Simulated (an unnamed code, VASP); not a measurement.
# Ti4HS8Cl: VASP beside the unnamed code, part 2 of 2

One calculation is typed for both programs; each brings its own data sets and cutoff. How far apart do they land?  The structure shown is the end of the VASP relaxation below.

VASP 6.6.1 and the unnamed code.

So far: The starting structure; VASP: relaxation, revPBE with D3(BJ).

### Step 3. The unnamed code: single point, revPBE with D3(BJ)

Level of this step: the unnamed code beside VASP: Kohn-Sham DFT, plane waves, revPBE with D3(BJ) (unnamed code).

The unnamed code runs on its default PAW (the set named soft_2) files.

The same cell, functional, mesh and smearing now go to the unnamed code, which takes its cutoff from its data sets.

Input file input.yaml:

```yaml
crystal:
  lattice:
    - [6.82400115, 0.0, 0.0]
    - [-3.41200057, 5.90975835, 0.0]
    - [0.0, 0.0, 22.0599]
  atoms:
    - { symbol: S, position: [0.33333333, 0.16666667, 0.36672877] }
    - { symbol: S, position: [0.33333333, 0.66666667, 0.36672877] }
    - { symbol: S, position: [0.83333333, 0.16666667, 0.36672877] }
    - { symbol: S, position: [0.83333333, 0.66666667, 0.36672877] }
    - { symbol: S, position: [0.1701135, 0.3375044, 0.4960662] }
    - { symbol: S, position: [0.16227691, 0.83206006, 0.49584511] }
    - { symbol: S, position: [0.66678734, 0.32869345, 0.49541172] }
    - { symbol: S, position: [0.66632473, 0.83315123, 0.49485669] }
    - { symbol: Ti, position: [0.0002369, 0.98422784, 0.43109989] }
    - { symbol: Ti, position: [0.99888081, 0.49951228, 0.43138566] }
    - { symbol: Ti, position: [0.51534038, 0.01427685, 0.43061659] }
    - { symbol: Ti, position: [0.48437387, 0.50014413, 0.43115894] }
    - { symbol: Cl, position: [0.7879359, 0.60509263, 0.63618797] }
    - { symbol: H, position: [0.94764274, 0.79052762, 0.65894698] }
hamiltonian:
  xc: revpbe
  pseudopotentials: { kind: paw }
  dispersion: d3bj
kpoints:
  mp_grid: { grid: [3, 3, 1] }
scf:
  occupations: { method: gaussian, width: 0.05 }
  n_extra_bands: 7
efield:
  axis: 3
  dipole_correction: true
  ramp_width: 0.04
output:
  forces: true
  eigenvalues: true
  write_density: true
  write_potential: true
  elf: true
  volumetric_format: npy
```

Launch:

```bash
$ dft run input.yaml --threads 4 --pin off --max-ram 9216MiB --backend cpu --events-out ev --progress --plain --runs-dir out
```

Numbers of over 12 decimals in the logs are rounded to 6 here.

The program printed:

```text
scf.n_extra_bands = 7 over 52 filled bands (N_el = 104.0): the run solves 59 bands
Engine: dft, x86_64-unknown-linux-gnu
Pseudopotentials: kind: paw
Pseudopotential: S, paw, valence charge 6, recommended cutoff 420 eV (normal), S.paw
Pseudopotential: Ti, paw, valence charge 12, recommended cutoff 420 eV (normal), Ti.paw
Pseudopotential: Cl, paw, valence charge 7, recommended cutoff 420 eV (normal), Cl.paw
Pseudopotential: H, paw, valence charge 1, recommended cutoff 420 eV (normal), H.paw
Functional definition: revPBE
  parameter kappa = 1.245
  parameter beta = 0.066725
  exchange = pbe_x(kappa = kappa, mu = beta*pi^2/3)
  correlation = pbe_c(beta = beta)
Crystal: 14 atoms, lattice volume = 889.636 Å³
Basis set: ecut = 420 eV, 17473 PW (Γ), exchange–correlation on 96×96×300 points (8 copies of the dense FFT grid, shifted against one another)
Bands: 59, of which v1, the nominal top of the filled ones, is band 52 counted from 1 (51 counted from 0)
Symmetry: 1 space group operations
Space group: P1 (ITA 1), of the structure as read, at distance tolerance 9.6e-5 Å
k-points: 5 of 9 (time reversal used)
Non-local potential: S, projectors of the file, l = 0: 2, l = 1: 2, l = 2: 2
Non-local potential: Ti, projectors of the file, l = 0: 3, l = 1: 2, l = 2: 3, l = 3: 1
Non-local potential: Cl, projectors of the file, l = 0: 2, l = 1: 2, l = 2: 2
Non-local potential: H, projectors of the file, l = 0: 2, l = 1: 1
PAW form: soft (Blöchl's): semilocal exchange-correlation on the pseudo side does not see the compensation charge
PAW frozen core: S, regenerated for the run's functional, and the local potential with it (the file was generated under x = pbe(κ = 0.804, μ = 0.219515), c = pbe(β = 0.066725))
PAW frozen core: Ti, regenerated for the run's functional, and the local potential with it (the file was generated under x = pbe(κ = 0.804, μ = 0.219515), c = pbe(β = 0.066725))
PAW frozen core: Cl, regenerated for the run's functional, and the local potential with it (the file was generated under x = pbe(κ = 0.804, μ = 0.219515), c = pbe(β = 0.066725))
PAW one-centre angular grid: S, 110 points (default); XC on 64 Gauss nodes
PAW one-centre angular grid: Ti, 590 points (default); XC on 64 Gauss nodes
PAW one-centre angular grid: Cl, 110 points (default); XC on 64 Gauss nodes
PAW one-centre angular grid: H, 110 points (default); XC on 64 Gauss nodes
Initial density: superposition of atomic densities (neutral atoms: chi_scale 0, normalization atom), corrected by the library's trained network
Initial wavefunctions: pseudopotential atomic-orbital guess
Functional: x = revpbe(κ = 1.245, μ = 0.219515), c = pbe(β = 0.066725)
SCF iter   1: F=—  HF=-18369.223487 eV  |F-HF|=—  |Δ(HF+E_count)|=         —  Δρ=2.36e-3  dr2=8.94e-2  ethr=1.77e-3  p=0.042 e·Å  D=8.55e-3 V/Å  ΔV_dip=-0.19 eV  dr2_dipole=2.73e-3  V_vac-E_F(+/−)=5.60/5.79 eV  ⟨swp⟩=6.6  Hψ=1304  notcnv=0
efield: sawtooth ramp at fractional position 0.9928 (placed from the atoms, in the widest stretch of the axis that holds none; the zero of the levels goes with the place), width 0.0400; the density the first Hamiltonian is built on has a dipole p = 0.042 e·Å; the dipole correction subtracts the counter field D = 8.55e-3 V/Å, which shifts the + side's vacuum level by -0.19 eV against the − side's; the planar-averaged density in the ramp window peaks in size at 4.3e-5 e/Å³
preconditioner: auto → Resta (q_TF=auto, 1.908 Å⁻¹)  ε∞=3.8  [insulator: Δε(μ)=0.371 eV  Ē_g=6.359 eV  σ=0.050 eV  W_gap=1.00  n_scr=96 (ndim 8)  ℏωp=10.6 eV  f_vac=0.660  D(μ)=0.00/eV (n_scr^D=0)  ε∞_Penn≈3.8  vacuum switching on, ρ_ref=2.9e-3 e/Å³]
SCF iter   2: F=—  HF=-18369.231756 eV  |F-HF|=—  |Δ(HF+E_count)|=   8.27e-3  Δρ=2.95e-3  dr2=1.33e-1  ethr=8.59e-5  p=0.069 e·Å  D=1.41e-2 V/Å  ΔV_dip=-0.31 eV  dr2_dipole=9.06e-5  V_vac-E_F(+/−)=5.57/5.88 eV  ⟨swp⟩=3.0  Hψ=565  notcnv=0  defer=12
SCF iter   3: F=—  HF=-18369.217783 eV  |F-HF|=—  |Δ(HF+E_count)|=   1.40e-2  Δρ=7.26e-4  dr2=5.91e-3  ethr=8.59e-5  p=0.069 e·Å  D=1.40e-2 V/Å  ΔV_dip=-0.31 eV  dr2_dipole=9.08e-5  V_vac-E_F(+/−)=5.49/5.80 eV  ⟨swp⟩=2.0  Hψ=436  notcnv=0  defer=12
SCF iter   4: F=—  HF=-18369.219769 eV  |F-HF|=—  |Δ(HF+E_count)|=   1.99e-3  Δρ=2.38e-4  dr2=2.27e-3  ethr=5.69e-6  p=0.077 e·Å  D=1.58e-2 V/Å  ΔV_dip=-0.35 eV  dr2_dipole=5.43e-4  V_vac-E_F(+/−)=5.42/5.77 eV  ⟨swp⟩=2.0  Hψ=447  notcnv=0  defer=12
SCF iter   5: F=—  HF=-18369.219649 eV  |F-HF|=—  |Δ(HF+E_count)|=   1.21e-4  Δρ=9.26e-5  dr2=2.52e-4  ethr=2.18e-6  p=0.086 e·Å  D=1.75e-2 V/Å  ΔV_dip=-0.39 eV  dr2_dipole=3.09e-6  V_vac-E_F(+/−)=5.39/5.78 eV  ⟨swp⟩=2.0  Hψ=397  notcnv=0  defer=12
SCF iter   6: F=—  HF=-18369.219631 eV  |F-HF|=—  |Δ(HF+E_count)|=   1.77e-5  Δρ=7.71e-5  dr2=1.32e-4  ethr=2.42e-7  p=0.088 e·Å  D=1.79e-2 V/Å  ΔV_dip=-0.39 eV  dr2_dipole=2.07e-7  V_vac-E_F(+/−)=5.38/5.77 eV  ⟨swp⟩=2.0  Hψ=447  notcnv=0  defer=12
SCF iter   7: F=—  HF=-18369.219616 eV  |F-HF|=—  |Δ(HF+E_count)|=   1.51e-5  Δρ=4.01e-5  dr2=3.17e-5  ethr=1.27e-7  p=0.088 e·Å  D=1.80e-2 V/Å  ΔV_dip=-0.40 eV  dr2_dipole=1.35e-6  V_vac-E_F(+/−)=5.37/5.77 eV  ⟨swp⟩=2.0  Hψ=410  notcnv=0  defer=12
SCF iter   8: F=—  HF=-18369.219256 eV  |F-HF|=—  |Δ(HF+E_count)|=   3.60e-4  Δρ=1.32e-5  dr2=2.77e-6  ethr=3.05e-8  p=0.089 e·Å  D=1.81e-2 V/Å  ΔV_dip=-0.40 eV  dr2_dipole=6.06e-8  V_vac-E_F(+/−)=5.37/5.77 eV  ⟨swp⟩=2.0  Hψ=420  notcnv=0  defer=12
SCF iter   9: F=—  HF=-18369.219255 eV  |F-HF|=—  |Δ(HF+E_count)|=   6.54e-7  Δρ=4.41e-6  dr2=2.50e-7  ethr=2.66e-9  p=0.089 e·Å  D=1.82e-2 V/Å  ΔV_dip=-0.40 eV  dr2_dipole=2.11e-9  V_vac-E_F(+/−)=5.37/5.77 eV  ⟨swp⟩=2.0  Hψ=434  notcnv=0  defer=12
SCF iter  10: F=-18369.219255 eV  HF=-18369.219255 eV  |F-HF|=7.78e-9  |Δ(HF+E_count)|=   1.82e-8  Δρ=1.85e-6  dr2=5.53e-8  ethr=9.62e-11  p=0.089 e·Å  D=1.82e-2 V/Å  ΔV_dip=-0.40 eV  dr2_dipole=2.89e-12  V_vac-E_F(+/−)=5.37/5.77 eV  ⟨swp⟩=17.4  Hψ=2462  notcnv=0
SCF 1 converged in 10 iterations: F = -18369.219255 eV  dr2 = 5.53e-8
  greatest PAW one-centre occupation: 0.999 electrons in one spin orbital (limit 2), on the Ti atom at site 9 (counted from 0), in its partial waves of l = 0
WARN: The output density's exchange-correlation potential varies sharply where the density is thin. Do not read a vacuum level from v_tot or v_xc, or from such a field of the output density. On a cell that repeats whose density bears no net charge and no dipole along the vacuum's axis use v_es (v_loc + v_h of the components); under efield.dipole_correction with no amplitude use v_es + v_field, which holds any externa [...]
SCF converged after 10 iterations
Free energy (F): -18369.219255 eV
Harris-Foulkes:  -18369.219255 eV  (|F-HF|=7.78e-9)
Internal energy: -18369.219255 eV  (E = F + TS)
E sigma→0 (E₀):  -18369.219255 eV
Entropy (-TS):   -0.000000 eV (-0.000 meV/atom)
Fermi energy:    -1.839798 eV
Dipole field:    D = 0.018163 V/Å  (p = 0.089296 e·Å, saw-weighted, corrected)
Work function:   Φ+ = 5.3681 eV   Φ− = 5.7688 eV
Levels:          The Fermi level and band energies are counted from a zero that moves with the ramp; work functions are not
--- Per-component energies (eV) ---
  E_band       = -1848.871897
  E_kinetic    = 2113.312357
  E_local      = -57658.916463  (includes V_loc(G=0)·N_el)
  E_nonlocal   = 274.736027
  E_hartree    = 27724.583912
  E_xc         = -1286.783491
  E_vxc        = -1322.281475  (∫ρ·V_xc dr)
  E_paw        = -9679.705762  (= ΣΔE_a)
  E_vpaw       = -707.631798  (= ΣTr[D̂ρ^β])
  E_aug_tail   = -0.000539  (compensation charges beyond the density's cutoff)
  E_efield     = 0.000811  (sawtooth field / dipole correction)
  E_vefield    = 2.741045  (∫n·V_field dr)
  E_ewald      = 20150.866674
  E_disp       = -6.910335  (pairwise vdW)
  E_core_change = -0.402446  (= ΣΔE_core)
  E_smearing   = -0.000000  (= −TS)
  E_closure    = -0.000000  (closes the sum)
  Σ components = -18369.219255   (vs F -18369.219255, Δ=0.00e0)
--- Forces (eV/Å), atoms counted from 1 ---
  atom   1  S     -0.02871846    -0.00003785     0.05606708
  atom   2  S      0.02914776    -0.20003919    -0.03331802
  atom   3  S     -0.13241195     0.06563416    -0.04749385
  atom   4  S      0.13386356     0.10584331    -0.00957303
  atom   5  S      0.00176337     0.00168845    -0.00503125
  atom   6  S     -0.01389044     0.00890418     0.00369500
  atom   7  S      0.00579948    -0.01000304     0.00314709
  atom   8  S      0.00299839     0.00997619     0.02057654
  atom   9  Ti    -0.00405969     0.00438773     0.00496553
  atom  10  Ti     0.00728371     0.00624235     0.00453653
  atom  11  Ti    -0.01552996    -0.00813688     0.00098976
  atom  12  Ti     0.00636339    -0.00771435    -0.00498553
  atom  13  Cl     0.01136976     0.01359754     0.01296567
  atom  14  H     -0.00399296     0.00962431    -0.00651331
  max |Σ_I F_I| component: 3.31e-5 eV/Å
--- Band table (eV; the first three rows and the last of 5) ---
  k-point 0: bands = [... 48 lower, -3.1869, -3.1401, -2.0239, -2.0072, -1.6730, -1.4683, -1.4497, -1.2624, ... 3 higher]
  k-point 1: bands = [... 48 lower, -3.2248, -3.1720, -2.7299, -2.6888, -1.4960, -1.1648, -1.0054, -0.9248, ... 3 higher]
  k-point 2: bands = [... 48 lower, -3.2212, -3.1691, -2.7301, -2.6863, -1.4989, -1.1667, -1.0077, -0.9279, ... 3 higher]
  k-point 4: bands = [... 48 lower, -3.2170, -3.1673, -2.7275, -2.6849, -1.4981, -1.1695, -1.0080, -0.9288, ... 3 higher]
```

The job ended after 8 s (4 threads of AMD EPYC 9R45, shared host; peak memory 1.5 GiB).

In the SCF lines HF is the Harris–Foulkes energy and dr2 the Hartree energy of the density residual, in eV; the loop may stop once dr2 is under the threshold and the program's other checks hold. Hψ counts applications of the Hamiltonian.

### Step 4. Side by side

Known differences besides the PAW data sets themselves: the data sets hold 104 valence electrons in the unnamed code (default PAW (the set named soft_2) files) and 72 in VASP; the cutoff is 420 eV in the unnamed code and 300 eV in VASP (PREC = Normal, projectors in real space); the unnamed code makes its cores anew for this functional, VASP keeps those of its PBE data sets; VASP leaves aspherical gradient terms in its spheres out (LASPH is not set), the unnamed code keeps them. Total energies have different zeros and are not compared.

Both answers:

```
              quantity  unnamed  VASP  difference
gap on the k mesh (eV)   0.334  0.285      +0.050
```

Forces on 10 of the 14 atoms, picked by the larger force of the two programs (eV/Å; atoms numbered as in POSCAR):

```
atom        unnamed x, y, z           VASP x, y, z
  S1   -0.029, 0.000, 0.056   -0.028, 0.001, 0.067
  S2  0.029, -0.200, -0.033  0.027, -0.201, -0.031
  S3  -0.132, 0.066, -0.047  -0.131, 0.070, -0.047
  S4   0.134, 0.106, -0.010   0.136, 0.104, -0.009
  S6   -0.014, 0.009, 0.004   -0.006, 0.001, 0.003
  S8    0.003, 0.010, 0.021    0.003, 0.011, 0.013
Ti10    0.007, 0.006, 0.005    0.009, 0.007, 0.005
Ti11  -0.016, -0.008, 0.001  -0.013, -0.002, 0.002
Cl13    0.011, 0.014, 0.013    0.008, 0.007, 0.008
 H14  -0.004, 0.010, -0.007  -0.002, 0.013, -0.004
```

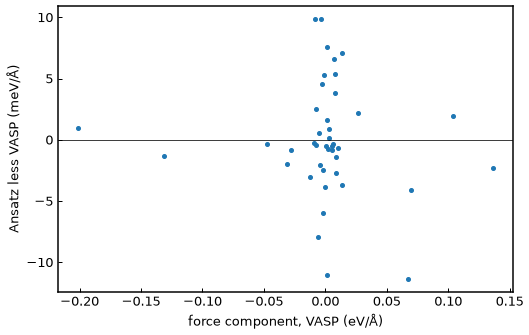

Difference of the force components against their size.

The forces differ by 4.6 meV/Å r.m.s., which is 9.4 % of the r.m.s. force of 0.05 eV/Å (both taken over all components, held atoms included).

### Step 5. Summary of results

* r.m.s. force difference (single point, revPBE with D3(BJ)): 4.6 meV/Å
* difference in gap on the k mesh (single point, revPBE with D3(BJ)): 0.050 eV

**Reading.** The difference in gap on the k mesh is 0.050 eV (single point, revPBE with D3(BJ)), within the 0.08 eV picked in this series as the mark of a large difference. Differences of this kind measure data sets and numerical settings, not the functional's error against experiment.

[Lines on the potential files, build, host, timing and source positions are cut from VASP's logs without a mark.]

[Logs are printed without paths, hosts, clocks, repeated set-up lines and the standing remarks that a program may print on its own settings, such as how far it seeks lower states.]

[Hosts, paths, dates, database ids (printed as entryN), source tags and the programs' standing remarks are cut or masked in the printed files.]
